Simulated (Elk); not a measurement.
# Collinear magnetic orders of TiAg with Elk, part 3 of 3

Wanted: the moments of TiAg and the energy of each order that was tried.

Elk 11.2.3 (patched build); PBEsol; all-electron APW+lo, Dirac cores, scalar-relativistic bands.

So far. Step 6 (Start 5: no spin polarisation): It lies 2.40 meV a seeded atom over the first start. Step 7 (An attempt with other settings): Each count of the mesh must be at least 1.

## Step 9: Spin–orbit coupling

Level of this step: PBEsol; all-electron APW+lo, Dirac cores, scalar-relativistic bands with second-variational spin-orbit coupling (Elk).

Orbital moments arise only with spin–orbit coupling, and measured moments hold them.

The run goes on from the saved lowest state, with the moments along the z axis of the cell.

File elk.in:

```
tasks
  1
  15

xctype
  22

rgkmax
  7.0

nempty
  12

swidth
  0.003

reducebf
  0.5

epsengy
  1e-05

maxscl
  100

lmaxi
  3

spinpol
  .true.

spinorb
  .true.

cmagz
  .true.

sppath
  './'

avec
  5.48398521366 0.00000000000 0.00000000000
  0.00000000000 5.48398521366 0.00000000000
  0.00000000000 0.00000000000 15.40882682020

atoms
  2
  'Ti.in'
  2
  0.5000000000 0.5000000000 0.2500000000   0.000000 0.000000 -0.000030
  0.5000000000 0.5000000000 0.7500000000   0.000000 0.000000 0.000030
  'Ag.in'
  2
  0.0000000000 0.0000000000 0.0000000000   0.000000 0.000000 0.000000
  0.0000000000 0.0000000000 0.5000000000   0.000000 0.000000 0.000000

ngridk
  8 8 4
```

Started as:

```bash
$ OMP_NUM_THREADS=4 elk
```

Numbers of over 12 decimals in the logs are rounded to 6 here.

Log:

```text
Warning(chksvso): spin-orbit splittings by the second variation are low [figures from our tests cut]: local-orbitals by j (lorbdm 7 and 8, zora) mend levels alone

--- INFO.OUT ---
┌─────────────────────────┐
│ Elk code version 11.2.3 │
└─────────────────────────┘

All units are atomic (Hartree, Bohr, etc.)

┌──────────────────────────────────────────┐
│ Ground-state run resuming from STATE.OUT │
└──────────────────────────────────────────┘

Lattice vectors :
   5.483985214       0.000000000       0.000000000
   0.000000000       5.483985214       0.000000000
   0.000000000       0.000000000       15.40882682

Species : 1 (Ti)
 parameters loaded from : Ti.in
 name : titanium
 nuclear charge    :   -22.00000000
 electronic charge :    22.00000000
 atomic mass :    87256.20317
 muffin-tin radius :    2.400000000
 number of radial points in muffin-tin :    993
 inner part over the whole radius :   0.9985722337E-02
 number on inner part of muffin-tin    :    699
 approximate nuclear radius :   0.6805665174E-04
 number of mesh points to nuclear radius :    325
 atomic positions (lattice), magnetic fields (Cartesian) :
  1 :   0.00000000  0.00000000  0.00000000    0.00000000  0.00000000  0.00000000
  2 :   0.00000000  0.00000000  0.50000000    0.00000000  0.00000000  0.00000000

Species : 2 (Ag)
 parameters loaded from : Ag.in
 name : silver
 nuclear charge    :   -47.00000000
 electronic charge :    47.00000000
 atomic mass :    196631.6998
 muffin-tin radius :    2.600000000
 number of radial points in muffin-tin :   1193
 inner part over the whole radius :   0.9869554211E-02
 number on inner part of muffin-tin    :    849
 approximate nuclear radius :   0.8648227117E-04
 number of mesh points to nuclear radius :    425
 atomic positions (lattice), magnetic fields (Cartesian) :
  1 :   0.50000000  0.50000000 -0.25000000    0.00000000  0.00000000  0.00000000
  2 :   0.50000000  0.50000000  0.25000000    0.00000000  0.00000000  0.00000000

Total number of atoms per unit cell :    4
Total muffin-tin volume :    263.0560249
 ratio of muffin-tin to unit cell volume :   0.5676571711

Spin treatment :
 spin-polarised
 spin-orbit coupling
 global magnetic field (Cartesian) :    0.000000000       0.000000000       0.000000000
 collinear magnetisation in z-direction

Number of Bravais lattice symmetries :   16
Number of crystal symmetries         :   16
Crystal has inversion symmetry
Real symmetric eigensolver will be used

k-point grid :      8     8     4
k-point offset :    0.000000000       0.000000000       0.000000000
k-point set is reduced with full crystal symmetry group
Total number of k-points :       45

Muffin-tin radius times maximum |G+k| :    7.000000000
 using average radius
Maximum |G+k| for APW functions       :    2.800000000
Maximum (1/2)|G+k|²                   :    3.920000000
Maximum |G| for potential and density :    12.00000000
Constant for pseudocharge density :    8
 order of it for each species :   15  15
 order of it for pair densities of each species (exact exchange by exxq0 0: 15) :    9  11
Radial integration step length :    1

G-vector grid sizes :     21    21    60
Number of G-vectors :    13551

Maximum angular momentum used for
 APW functions            :    8
 outer part of muffin-tin :    6
 inner part of muffin-tin :    3

Number of empty states         :     48
Total number of valence states :    160
Total number of core states    :     76

Third-order local-orbitals added for an l without core states : T
Total number of local-orbitals :     72

Exchange-correlation functional :     22     0     0
 PBEsol, Phys. Rev. Lett. 100, 136406 (2008)
 gradient requirement :    1
 generalised gradient approximation (GGA)

Smearing type :    3
 Fermi-Dirac
Smearing width :   0.3000000000E-02
Effective electronic temperature (K) :    947.3250744

Mixing type :    3
 Broyden mixing, J. Phys. A: Math. Gen. 17, L317 (1984)

Potential read in from STATE.OUT

┌──────────────────────────────┐
│ Self-consistent loop started │
└──────────────────────────────┘

[... earlier loops left out ...]

┌──────────────────┐
│ Loop number : 12 │
└──────────────────┘

Energies :
 Fermi                       :     0.270551
 sum of occupied eigenvalues :     -7360.8705967861
 electron kinetic            :      12841.940404932
 core electron kinetic       :      12310.786907899
 Coulomb                     :     -24801.010483855
 Coulomb potential           :     -19708.807577290
 nuclear-nuclear             :     -1501.9436225287
 electron-nuclear            :     -26935.310456356
 Hartree                     :      3636.2435950297
 Madelung                    :     -14946.606695210
 xc potential                :     -493.99120221210
 xc effective B-field        :    -0.12225551391659E-01
 external B-field            :      0.000000
 exchange                    :     -368.34830627632
 correlation                 :     -7.890057
 electron entropic           :    -0.38773666964428E-02
 total energy                :     -12335.312319559
 (external B-field energy excluded from total)

Density of states at Fermi energy :    129.2049174
 (states/Hartree/unit cell)

Estimated indirect band gap :   0.7107209048E-03
 from k-point 5 to k-point 3
Estimated direct band gap   :   0.1635916474E-02
 at k-point 5

Charges :
 core                        :    76.00000000
 valence                     :    62.00000000
 interstitial                :    5.255752740
 muffin-tins (core leakage)
  species : 1 (Ti)
   atom 1                    :    20.24774188     ( -0.2204206897E-06)
   atom 2                    :    20.24774188     ( -0.2204206897E-06)
  species : 2 (Ag)
   atom 1                    :    46.12438175     ( -0.3322782121E-06)
   atom 2                    :    46.12438175     ( -0.3322782121E-06)
 total in muffin-tins        :    132.7442473
 total calculated charge     :    138.0017289
 total charge                :    138.0000000
 error                       :   0.1728861035E-02

Moments :
 interstitial                :  -0.4246495798E-16
 muffin-tins
  species : 1 (Ti)
   atom 1                    :   0.4484397906
   atom 2                    :  -0.4484397906
  species : 2 (Ag)
   atom 1                    :  -0.4438069809E-23
   atom 2                    :  -0.4438069809E-23
 total in muffin-tins        :   0.1110222936E-15
 total moment                :   0.6855733561E-16

┌──────────────────────────────┐
│ Self-consistent loop stopped │
└──────────────────────────────┘

Wrote STATE.OUT
```

Elapsed: 3.5 min, on 4 threads of Arm Neoverse V1, shared host; peak memory 0.47 GiB.

Spin moment in the muffin-tin sphere by atom:

```tsv
atom	spin moment in the muffin-tin sphere (μB)
Ti1	0.448
Ti2	-0.448
Ag3	0.000
Ag4	0.000
```

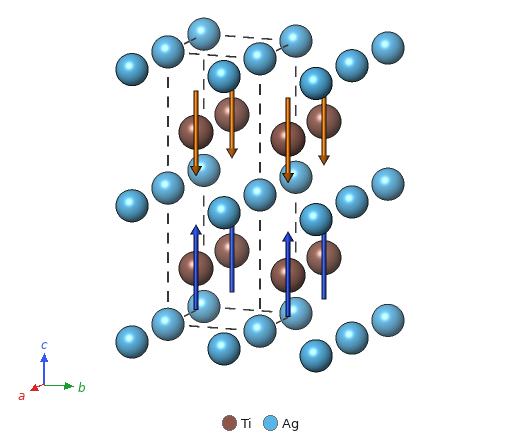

Spin moment in the muffin-tin sphere as arrows, the longest 0.448 μB. Up and down stand for the sign. Arrows give size and sign along the axis of quantisation, drawn up and down the page. The two directions have two colours. 2×2×1 cells are drawn. Some periodic images of atoms are drawn too.

Read from the output:

* density of states at the Fermi level: 4.748 states/eV/cell
* moment between the spheres: 0 μB
* magnetization: 0 μB
* final state: antiferromagnetic

Orbital moment <L> in the sphere by atom:

```tsv
atom	x (μB)	y (μB)	z (μB)	size
Ti1	0.0000	0.0000	-0.0071	0.0071
Ti2	0.0000	0.0000	0.0071	0.0071
Ag3	0.0000	0.0000	0.0000	0.0000
Ag4	0.0000	0.0000	0.0000	0.0000
```

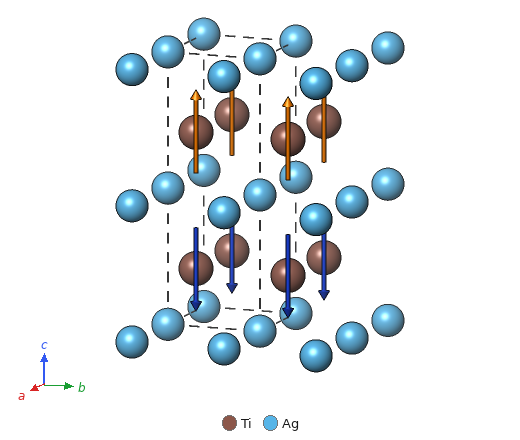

Orbital moment <L> in the sphere as arrows, the longest 0.0071 μB. The two directions have two colours. 2×2×1 cells are drawn. Some periodic images of atoms are drawn too.

## Step 10: Results

| Property | Result |
| --- | --- |
| lowest state found | antiferromagnetic (typed antiferro q=(0,0,1/2) +-) |
| largest site moment | 0.449 μB |
| next state | ferromagnetic, 1.43 meV a seeded atom higher |
| energy gained by spin polarisation | 3.83 meV a seeded atom |
| with spin–orbit coupling: largest spin moment and its orbital moment | 0.448 and -0.00707 μB |

In words: The lowest state found is antiferromagnetic, reached from the start antiferro q=(0,0,1/2) +-, with moments up to 0.449 μB. The two lowest states lie so close that the mesh, the functional or spin–orbit coupling could swap them. Spin polarisation gains little. 2 starts left the typed pattern (a sign turned or a seeded moment died), so such an energy belongs to the state reached, not the one typed. The orbital moment is almost quenched. This is the lowest of 5 finished starts, no proof of the ground state.

[Logs and program files are shortened in this print: banners, set-up blocks, solver, clock and traceback lines can be left out without a mark of their own.]

[Logs are printed without paths, hosts, clocks, repeated set-up lines and the standing remarks that a program may print on its own settings, such as how far it seeks lower states.]

[Hosts, paths, dates, database ids (printed as entryN), source tags and the programs' standing remarks are cut or masked in the printed files.]

[Where a cell is said to come from a database of computed structures, the database is the Materials Project.]
